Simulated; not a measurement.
# The band structure of BN

BN, hexagonal, space group P6₃/mmc (No. 194), a = 2.498 Å and c = 6.636 Å. The bands below were taken from a PBEsol calculation by the program (a plane-wave cutoff of 420 eV and 12 × 12 × 4 k-points). Dots are the computed points. Zero is the top of the valence band.

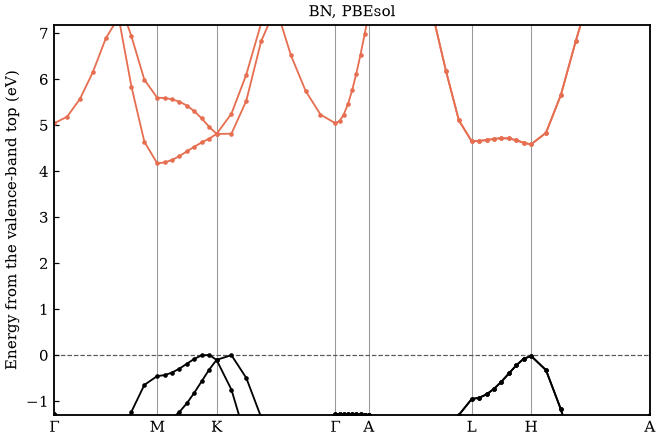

**Where on the path is the highest filled state?** Between K and M (about 13 % of the way from K). Another maximum, between K and Γ (about 13 % of the way from K), lies only 3 meV lower.

**Where does the lowest empty state lie?** At M.

**Is the gap on this path direct, and how large is it?** Indirect, 4.17 eV; the smallest vertical gap is 4.60 eV.

Gaps from PBEsol tend to fall short of measured ones, often by a third or more.

Wall times of the underlying runs (PBEsol, BN, 4 atoms, k-mesh 12×12×4, cutoff 420 eV), all on 4 threads of Intel Xeon Platinum 8259CL at 2.50GHz (Skylake/Cascade Lake), shared host:

| run | dense mesh | wall time |
| --- | --- | --- |
| SCF | – | 0.84 s |
| SCF, dense-mesh levels and bands, from a saved state | 30×30×10 | 3.5 s |
